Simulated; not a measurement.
**Run report: Si$_{6}$BO$_{16}$ (charge −1), geometry relaxation (part 1 of 2)**

Si$_{6}$BO$_{16}$ (defect cell, 23 atoms in the cell, total charge −1), computed with DFT PBEsol, scalar-relativistic, plane waves, PAW, PAW set soft_1, no spin polarisation.

The structure derives from an entry of the Crystallography Open Database. It belongs to a series of runs on one base structure; here: end point B relaxed. Figures and captions count atoms from 1; the log counts them from 0 in places.

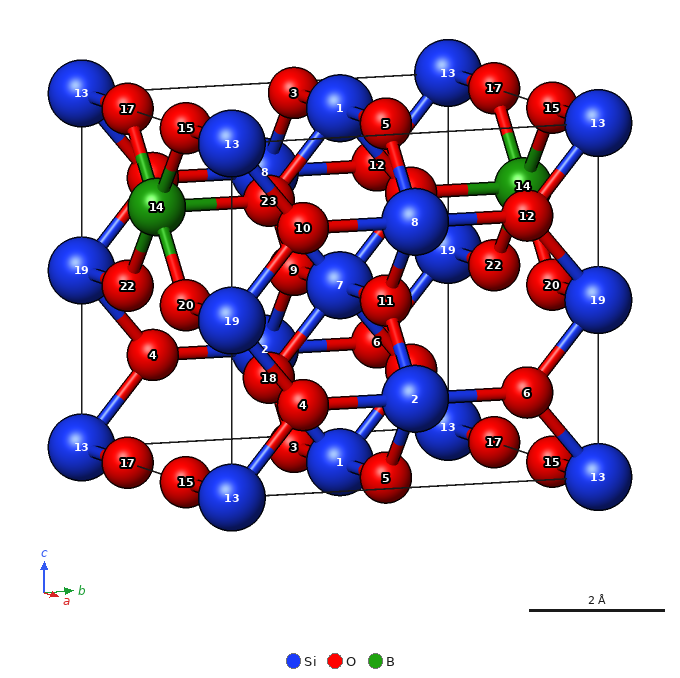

*The structure as given in the input (ball-and-stick view of the cell of the calculation, seen slightly off an axis; atoms are numbered from 1 in the order of the input). An atom can appear more than once, as a periodic image.*

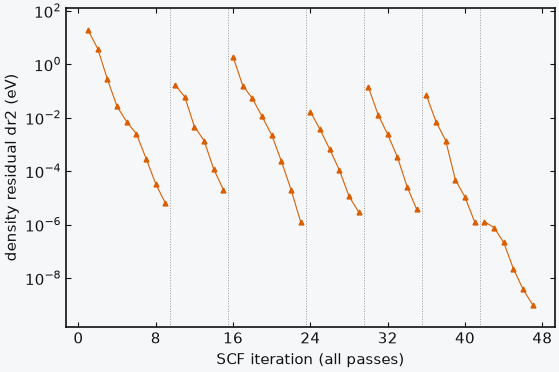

*Convergence of the self-consistent field: density residual dr2 against the SCF iteration. The dotted lines part the SCF passes of the relaxation: geometry steps, rejected trials and re-solves on a re-selected basis.*

The 7 passes take 6 to 9 iterations each, 47 in all.

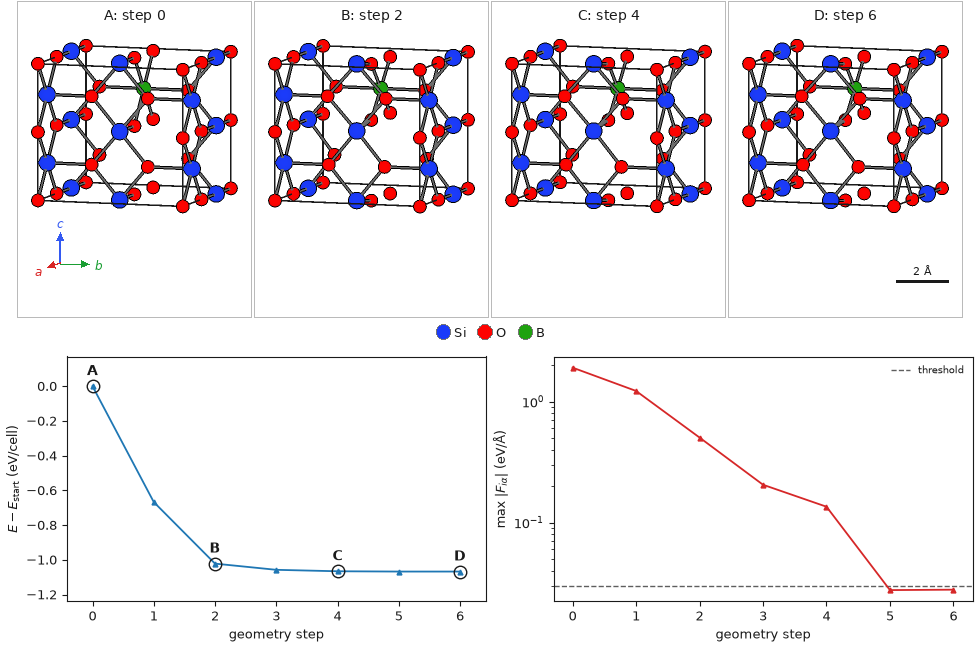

*Frames of the relaxation (ball-and-stick view of the cell of the calculation (origin shifted), seen slightly off an axis) above the curves, on which the letters mark them (the first geometry is step 0 here and step 1 in the log).*

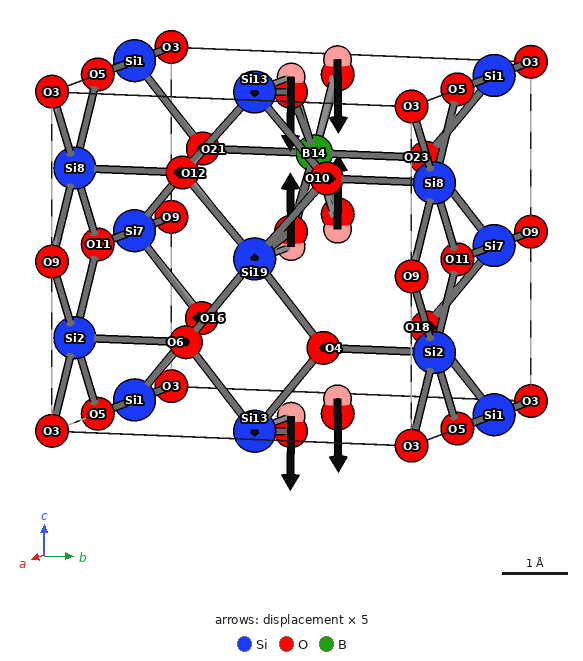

*Start (faint) and end (solid) with the displacements as black arrows, magnified 5 times (ball-and-stick view of the cell of the calculation (origin shifted), seen slightly off an axis).*

Over 6 geometry steps the energy falls by 1.068 eV per cell of the calculation. Largest force component: 1.9 eV/Å at the start, 0.028 eV/Å at the end. The largest moves, 0.23 Å, are those of O15, O17, O20 and O22. Largest moves by element: O 0.23 Å, Si 0.02 Å. B stays in place. The cell stays as it was. Distances before and after: B14–O15 1.758 → 1.594 Å, Si8–O10 1.807 → 1.768 Å, Si1–O16 1.758 → 1.729 Å, B14–O21 1.807 → 1.833 Å. Among the angles that change: O20–Si19–O22 180.0° → 166.5°, Si13–O17–B14 130.7° → 143.2°, O15–B14–O20 98.6° → 87.1°. (Atoms are counted from 1 in the order of the input.)

The input that produced these results follows, with the program's output.

### The input
```yaml
crystal:
  lattice:
    - [-4.1773, -4.1773, 0.0]
    - [4.1773, -4.1773, 0.0]
    - [0.0, 0.0, 5.3304]
  atoms:
    - { symbol: Si, position: [0.5, 0.5, 0.0] }
    - { symbol: Si, position: [0.0, 0.5, 0.25] }
    - { symbol: O, position: [0.1941, 0.5, 0.0] }
    - { symbol: O, position: [0.0, 0.1941, 0.25] }
    - { symbol: O, position: [0.8059, 0.5, 0.0] }
    - { symbol: O, position: [0.0, 0.8059, 0.25] }
    - { symbol: Si, position: [0.5, 0.5, 0.5] }
    - { symbol: Si, position: [0.0, 0.5, 0.75] }
    - { symbol: O, position: [0.1941, 0.5, 0.5] }
    - { symbol: O, position: [0.0, 0.1941, 0.75] }
    - { symbol: O, position: [0.8059, 0.5, 0.5] }
    - { symbol: O, position: [0.0, 0.8059, 0.75] }
    - { symbol: Si, position: [0.0, 0.0, 0.0] }
    - { symbol: B, position: [0.5, 0.0, 0.75] }
    - { symbol: O, position: [0.6941, 0.0, 0.0] }
    - { symbol: O, position: [0.5, 0.6941, 0.25] }
    - { symbol: O, position: [0.3059, 0.0, 0.0] }
    - { symbol: O, position: [0.5, 0.3059, 0.25] }
    - { symbol: Si, position: [0.0, 0.0, 0.5] }
    - { symbol: O, position: [0.6941, 0.0, 0.5] }
    - { symbol: O, position: [0.5, 0.6941, 0.75] }
    - { symbol: O, position: [0.3059, 0.0, 0.5] }
    - { symbol: O, position: [0.5, 0.3059, 0.75] }
total_charge: -1
basis:
  ecutwfc: 420.0
kpoints:
  mp_grid: { grid: [2, 2, 2] }
hamiltonian:
  xc: pbesol
  pseudopotentials: { kind: paw, paw: { folder: soft_1 } }
scf:
  occupations: { method: fermi_dirac, width: 0.02 }
  lower_state_search: "off"
relax:
  f_tol: 0.03
  max_steps: 60
  adjacent_minimum: "off"
```

Command:
```bash
dft run input.yaml --threads 1 --pin off --max-ram 3072MiB --backend cpu --events-out ev --progress --plain --runs-dir out
```

### The program's output
```
Warning: [file] the record states the generating functional pbe (its physics header spells it `PBE`), which answers neither for hamiltonian.xc's functional nor for the pbesol family's — results may be inconsistent (PPs are generated against a specific XC)
Warning: [file] the record states the generating functional pbe (its physics header spells it `PBE`), which answers neither for hamiltonian.xc's functional nor for the pbesol family's — results may be inconsistent (PPs are generated against a specific XC)
Warning: [file] the record states the generating functional pbe (its physics header spells it `PBE`), which answers neither for hamiltonian.xc's functional nor for the pbesol family's — results may be inconsistent (PPs are generated against a specific XC)
Engine: dft, aarch64-unknown-linux-gnu
Pseudopotentials: kind: paw
Pseudopotential: Si, paw, valence charge 4, recommended cutoff 420 eV (normal), [file]
Pseudopotential: O, paw, valence charge 6, recommended cutoff 420 eV (normal), [file]
Pseudopotential: B, paw, valence charge 3, recommended cutoff 420 eV (normal), [file]
Functional definition: PBEsol
  exchange = pbesol_x
  correlation = pbesol_c
Crystal: 23 atoms, lattice volume = 186.029 Å³
Basis set: ecut = 420 eV, 3653 PW (Γ), exchange–correlation on 80×80×72 points (8 copies of the dense FFT grid, shifted against one another)
Bands: 85, of which v1, the nominal top of the filled ones, is band 62 counted from 1 (61 counted from 0)
Symmetry: 8 space group operations
Space group: Pmmm (ITA 47), of the structure as read, at distance tolerance 5.7e-5 Å
k-points: 8
Non-local potential: Si, projectors of the file, l = 0: 2, l = 1: 2, l = 2: 1
Non-local potential: O, projectors of the file, l = 0: 2, l = 1: 2, l = 2: 1
Non-local potential: B, projectors of the file, l = 0: 2, l = 1: 2, l = 2: 1
PAW form: soft (Blöchl's): semilocal exchange-correlation on the pseudo side does not see the compensation charge
PAW frozen core: Si, regenerated for the run's functional, and the local potential with it (the file was generated under x = pbe(κ = 0.804, μ = 0.2195149727645171), c = pbe(β = 0.06672455060314922))
PAW frozen core: O, regenerated for the run's functional, and the local potential with it (the file was generated under x = pbe(κ = 0.804, μ = 0.2195149727645171), c = pbe(β = 0.06672455060314922))
PAW frozen core: B, regenerated for the run's functional, and the local potential with it (the file was generated under x = pbe(κ = 0.804, μ = 0.2195149727645171), c = pbe(β = 0.06672455060314922))
PAW one-centre angular grid: Si, 110 points (default); XC on 64 Gauss nodes
PAW one-centre angular grid: O, 110 points (default); XC on 64 Gauss nodes
PAW one-centre angular grid: B, 110 points (default); XC on 64 Gauss nodes
Initial density: superposition of atomic densities (chi_scale 0.1, normalization cell, long waves kept (reshape's long-wave potential 0.24 eV rms))
Initial wavefunctions: pseudopotential atomic-orbital guess
Functional: x = pbesol(κ = 0.804, μ = 0.12345679012345678), c = pbesol(β = 0.046)
SCF iter   1: F=—  HF=-12854.877277 eV  |F-HF|=—  |Δ(HF+E_count)|=         —  Δρ=1.10e-1  dr2=1.91e1  ethr=3.10e-3  ⟨swp⟩=7.0  Hψ=3233  notcnv=0  defer=32
preconditioner: auto → Kerker (q_TF=auto, 2.550 Å⁻¹)  [metal: Δε(μ)=0.036 eV  Ē_g=17.855 eV  σ=0.020 eV  W_gap=0.41  n_scr=48 (ndim 8)  ℏωp=30.3 eV  f_vac=0.000  D(μ)=12.21/eV (n_scr^D=136)]
SCF iter   2: F=—  HF=-12851.463724 eV  |F-HF|=—  |Δ(HF+E_count)|=    3.41e0  Δρ=4.97e-2  dr2=3.83e0  ethr=3.10e-3  ⟨swp⟩=2.5  Hψ=1315  notcnv=0  defer=124
SCF iter   3: F=—  HF=-12850.751793 eV  |F-HF|=—  |Δ(HF+E_count)|=   7.12e-1  Δρ=1.44e-2  dr2=2.76e-1  ethr=3.09e-3  ⟨swp⟩=2.6  Hψ=988  notcnv=0  defer=124
SCF iter   4: F=—  HF=-12850.739341 eV  |F-HF|=—  |Δ(HF+E_count)|=   1.25e-2  Δρ=4.90e-3  dr2=2.65e-2  ethr=2.22e-4  ⟨swp⟩=4.0  Hψ=1339  notcnv=0  defer=121
SCF iter   5: F=—  HF=-12850.737707 eV  |F-HF|=—  |Δ(HF+E_count)|=   1.63e-3  Δρ=1.76e-3  dr2=7.00e-3  ethr=2.14e-5  ⟨swp⟩=2.1  Hψ=609  notcnv=0  defer=121
SCF iter   6: F=—  HF=-12850.736946 eV  |F-HF|=—  |Δ(HF+E_count)|=   7.61e-4  Δρ=9.10e-4  dr2=2.50e-3  ethr=5.65e-6  ⟨swp⟩=1.0  Hψ=606  notcnv=0  defer=121
SCF iter   7: F=—  HF=-12850.736561 eV  |F-HF|=—  |Δ(HF+E_count)|=   3.85e-4  Δρ=3.73e-4  dr2=2.99e-4  ethr=2.01e-6  ⟨swp⟩=2.2  Hψ=902  notcnv=0  defer=121
SCF iter   8: F=—  HF=-12850.736508 eV  |F-HF|=—  |Δ(HF+E_count)|=   5.21e-5  Δρ=1.14e-4  dr2=3.35e-5  ethr=2.41e-7  ⟨swp⟩=2.1  Hψ=876  notcnv=0  defer=121
SCF iter   9: F=-12850.736500 eV  HF=-12850.736505 eV  |F-HF|=5.16e-6  |Δ(HF+E_count)|=   3.03e-6  Δρ=4.46e-5  dr2=6.36e-6  ethr=1.81e-8  ⟨swp⟩=4.0  Hψ=2058  notcnv=0
SCF 1 converged in 9 iterations: F = -12850.736500 eV  dr2 = 6.36e-6
  greatest PAW one-centre occupation: 0.871 electrons in one spin orbital (limit 2), on the O atom at site 17 (counted from 0), in its partial waves of l = 0
relax step   1: F+E_penalty+E_count = -12850.73650027 eV  Δ(F+E_penalty+E_count) = +0.000e0 eV  max|allowed force component| = 1.910e0 eV/Å  Δτ_max = 0.0000 Å  (9 SCF iters, dr2 threshold 2.25e-5 eV, accepted)
Initial density: handed on by an earlier stage of this run
Initial wavefunctions: those handed on with the density
iter 1 solved again at ethr=1.38e-4 eV; its pass at ethr=3.10e-3 eV (dr2=1.71e-1 eV) is discarded
SCF iter   1: F=—  HF=-12851.441944 eV  |F-HF|=—  |Δ(HF+E_count)|=         —  Δρ=1.35e-2  dr2=1.73e-1  ethr=1.38e-4  ⟨swp⟩=2.1  Hψ=2340  notcnv=0  defer=117
preconditioner: auto → Kerker (q_TF=auto, 2.550 Å⁻¹)  [metal: Δε(μ)=0.012 eV  Ē_g=17.438 eV  σ=0.020 eV  W_gap=0.15  n_scr=48 (ndim 8)  ℏωp=30.3 eV  f_vac=0.001  D(μ)=24.25/eV (n_scr^D=348)]
SCF iter   2: F=—  HF=-12851.414206 eV  |F-HF|=—  |Δ(HF+E_count)|=   2.77e-2  Δρ=6.17e-3  dr2=6.04e-2  ethr=1.38e-4  ⟨swp⟩=2.0  Hψ=628  notcnv=0  defer=117
SCF iter   3: F=—  HF=-12851.405000 eV  |F-HF|=—  |Δ(HF+E_count)|=   9.21e-3  Δρ=1.72e-3  dr2=4.70e-3  ethr=4.87e-5  ⟨swp⟩=2.2  Hψ=687  notcnv=0  defer=117
SCF iter   4: F=—  HF=-12851.404080 eV  |F-HF|=—  |Δ(HF+E_count)|=   9.20e-4  Δρ=7.21e-4  dr2=1.40e-3  ethr=3.79e-6  ⟨swp⟩=2.5  Hψ=852  notcnv=0  defer=117
SCF iter   5: F=—  HF=-12851.403869 eV  |F-HF|=—  |Δ(HF+E_count)|=   2.11e-4  Δρ=3.72e-4  dr2=1.19e-4  ethr=1.13e-6  ⟨swp⟩=1.6  Hψ=588  notcnv=0  defer=117
SCF iter   6: F=-12851.403834 eV  HF=-12851.403849 eV  |F-HF|=1.45e-5  |Δ(HF+E_count)|=   2.06e-5  Δρ=8.50e-5  dr2=2.04e-5  ethr=8.06e-8  ⟨swp⟩=2.5  Hψ=2225  notcnv=0
SCF 2 converged in 6 iterations: F = -12851.403834 eV  dr2 = 2.04e-5
relax step   2: F+E_penalty+E_count = -12851.40383407 eV  Δ(F+E_penalty+E_count) = -6.673e-1 eV  max|allowed force component| = 1.226e0 eV/Å  Δτ_max = 0.0885 Å  (6 SCF iters, dr2 threshold 1.00e-4 eV, accepted)
iter 1 solved again at ethr=1.55e-3 eV; its pass at ethr=3.10e-3 eV (dr2=1.93e0 eV) is discarded
SCF iter   1: F=—  HF=-12852.000607 eV  |F-HF|=—  |Δ(HF+E_count)|=         —  Δρ=3.71e-2  dr2=1.90e0  ethr=1.55e-3  ⟨swp⟩=1.0  Hψ=2828  notcnv=0  defer=83
preconditioner: auto → Kerker (q_TF=auto, 2.550 Å⁻¹)  [metal: Δε(μ)=0.053 eV  Ē_g=17.642 eV  σ=0.020 eV  W_gap=0.46  n_scr=48 (ndim 8)  ℏωp=30.3 eV  f_vac=0.003  D(μ)=10.39/eV (n_scr^D=92)]
SCF iter   2: F=—  HF=-12851.800029 eV  |F-HF|=—  |Δ(HF+E_count)|=   2.01e-1  Δρ=1.09e-2  dr2=1.61e-1  ethr=1.53e-3  ⟨swp⟩=2.0  Hψ=571  notcnv=0  defer=83
SCF iter   3: F=—  HF=-12851.772619 eV  |F-HF|=—  |Δ(HF+E_count)|=   2.74e-2  Δρ=4.14e-3  dr2=5.28e-2  ethr=1.30e-4  ⟨swp⟩=2.8  Hψ=827  notcnv=0  defer=118
SCF iter   4: F=—  HF=-12851.761490 eV  |F-HF|=—  |Δ(HF+E_count)|=   1.11e-2  Δρ=1.37e-3  dr2=1.12e-2  ethr=4.26e-5  ⟨swp⟩=3.1  Hψ=937  notcnv=0  defer=118
SCF iter   5: F=—  HF=-12851.759037 eV  |F-HF|=—  |Δ(HF+E_count)|=   2.45e-3  Δρ=6.26e-4  dr2=2.25e-3  ethr=9.03e-6  ⟨swp⟩=2.4  Hψ=929  notcnv=0  defer=118
SCF iter   6: F=—  HF=-12851.758549 eV  |F-HF|=—  |Δ(HF+E_count)|=   4.88e-4  Δρ=2.94e-4  dr2=2.39e-4  ethr=1.81e-6  ⟨swp⟩=2.0  Hψ=890  notcnv=0  defer=118
SCF iter   7: F=—  HF=-12851.758521 eV  |F-HF|=—  |Δ(HF+E_count)|=   2.76e-5  Δρ=1.11e-4  dr2=2.04e-5  ethr=7.57e-8  ⟨swp⟩=2.9  Hψ=2401  notcnv=0
SCF iter   8: F=-12851.758521 eV  HF=-12851.758521 eV  |F-HF|=3.01e-7  |Δ(HF+E_count)|=   1.68e-7  Δρ=2.04e-5  dr2=1.25e-6  ethr=1.64e-8  ⟨swp⟩=3.0  Hψ=1642  notcnv=0
SCF 3 converged in 8 iterations: F = -12851.758521 eV  dr2 = 1.25e-6
  greatest PAW one-centre occupation: 0.871 electrons in one spin orbital (limit 2), on the O atom at site 15 (counted from 0), in its partial waves of l = 0
relax step   3: F+E_penalty+E_count = -12851.75852085 eV  Δ(F+E_penalty+E_count) = -3.547e-1 eV  max|allowed force component| = 5.048e-1 eV/Å  Δτ_max = 0.1532 Å  (8 SCF iters, dr2 threshold 9.39e-5 eV, accepted)
SCF iter   1: F=—  HF=-12851.798405 eV  |F-HF|=—  |Δ(HF+E_count)|=         —  Δρ=4.18e-3  dr2=1.69e-2  ethr=3.27e-4  ⟨swp⟩=4.4  Hψ=1270  notcnv=0  defer=113
preconditioner: auto → Kerker (q_TF=auto, 2.550 Å⁻¹)  [metal: Δε(μ)=0.046 eV  Ē_g=17.665 eV  σ=0.020 eV  W_gap=0.48  n_scr=48 (ndim 8)  ℏωp=30.3 eV  f_vac=0.002  D(μ)=16.09/eV (n_scr^D=186)]
SCF iter   2: F=—  HF=-12851.795283 eV  |F-HF|=—  |Δ(HF+E_count)|=   3.12e-3  Δρ=1.65e-3  dr2=3.65e-3  ethr=1.36e-5  ⟨swp⟩=1.9  Hψ=849  notcnv=0  defer=113
SCF iter   3: F=—  HF=-12851.794383 eV  |F-HF|=—  |Δ(HF+E_count)|=   9.00e-4  Δρ=4.08e-4  dr2=6.65e-4  ethr=2.95e-6  ⟨swp⟩=2.1  Hψ=858  notcnv=0  defer=113
SCF iter   4: F=—  HF=-12851.794201 eV  |F-HF|=—  |Δ(HF+E_count)|=   1.83e-4  Δρ=1.22e-4  dr2=1.10e-4  ethr=5.36e-7  ⟨swp⟩=2.0  Hψ=850  notcnv=0  defer=113
iter 5 did not close the SCF: its close was put off for the readings that it lacked (scf_convergence_deferred on its scf_iter line)
SCF iter   5: F=-12851.794164 eV  HF=-12851.794171 eV  |F-HF|=7.69e-6  |Δ(HF+E_count)|=   2.92e-5  Δρ=5.41e-5  dr2=1.16e-5  ethr=8.84e-8  ⟨swp⟩=2.0  Hψ=838  notcnv=0  defer=113
SCF iter   6: F=-12851.794167 eV  HF=-12851.794169 eV  |F-HF|=2.30e-6  |Δ(HF+E_count)|=   2.34e-6  Δρ=3.80e-5  dr2=2.95e-6  ethr=9.37e-9  ⟨swp⟩=2.9  Hψ=2131  notcnv=0
SCF 4 converged in 6 iterations: F = -12851.794167 eV  dr2 = 2.95e-6
  greatest PAW one-centre occupation: 0.870 electrons in one spin orbital (limit 2), on the O atom at site 17 (counted from 0), in its partial waves of l = 0
relax step   4: F+E_penalty+E_count = -12851.79416679 eV  Δ(F+E_penalty+E_count) = -3.565e-2 eV  max|allowed force component| = 2.055e-1 eV/Å  Δτ_max = 0.0200 Å  (6 SCF iters, dr2 threshold 4.32e-5 eV, accepted)
SCF iter   1: F=—  HF=-12851.813119 eV  |F-HF|=—  |Δ(HF+E_count)|=         —  Δρ=8.46e-3  dr2=1.42e-1  ethr=6.15e-5  ⟨swp⟩=4.6  Hψ=1489  notcnv=0  defer=115
preconditioner: auto → Kerker (q_TF=auto, 2.550 Å⁻¹)  [metal: Δε(μ)=0.032 eV  Ē_g=17.620 eV  σ=0.020 eV  W_gap=0.37  n_scr=48 (ndim 8)  ℏωp=30.3 eV  f_vac=0.002  D(μ)=12.23/eV (n_scr^D=136)]
SCF iter   2: F=—  HF=-12851.803989 eV  |F-HF|=—  |Δ(HF+E_count)|=   9.13e-3  Δρ=1.95e-3  dr2=1.32e-2  ethr=6.15e-5  ⟨swp⟩=1.2  Hψ=787  notcnv=0  defer=115
SCF iter   3: F=—  HF=-12851.803090 eV  |F-HF|=—  |Δ(HF+E_count)|=   8.99e-4  Δρ=9.40e-4  dr2=2.37e-3  ethr=1.07e-5  ⟨swp⟩=1.0  Hψ=565  notcnv=0  defer=115
SCF iter   4: F=—  HF=-12851.802545 eV  |F-HF|=—  |Δ(HF+E_count)|=   5.45e-4  Δρ=2.63e-4  dr2=3.43e-4  ethr=1.91e-6  ⟨swp⟩=1.1  Hψ=566  notcnv=0  defer=115
SCF iter   5: F=—  HF=-12851.802512 eV  |F-HF|=—  |Δ(HF+E_count)|=   3.31e-5  Δρ=9.27e-5  dr2=2.68e-5  ethr=2.77e-7  ⟨swp⟩=1.1  Hψ=566  notcnv=0  defer=115
SCF iter   6: F=-12851.802504 eV  HF=-12851.802507 eV  |F-HF|=3.02e-6  |Δ(HF+E_count)|=   5.25e-6  Δρ=4.14e-5  dr2=3.72e-6  ethr=5.64e-9  ⟨swp⟩=5.0  Hψ=2311  notcnv=0
SCF 5 converged in 6 iterations: F = -12851.802504 eV  dr2 = 3.72e-6
relax step   5: F+E_penalty+E_count = -12851.80250369 eV  Δ(F+E_penalty+E_count) = -8.337e-3 eV  max|allowed force component| = 1.353e-1 eV/Å  Δτ_max = 0.0127 Å  (6 SCF iters, dr2 threshold 7.00e-6 eV, accepted)
```

Run time: the PBEsol relaxation behind this (23 atoms in its input) needed 41 s of wall time on one thread of Arm Neoverse V1, with a peak memory of 0.46 GiB. The host was shared, so the time is rough. The program was a development build.
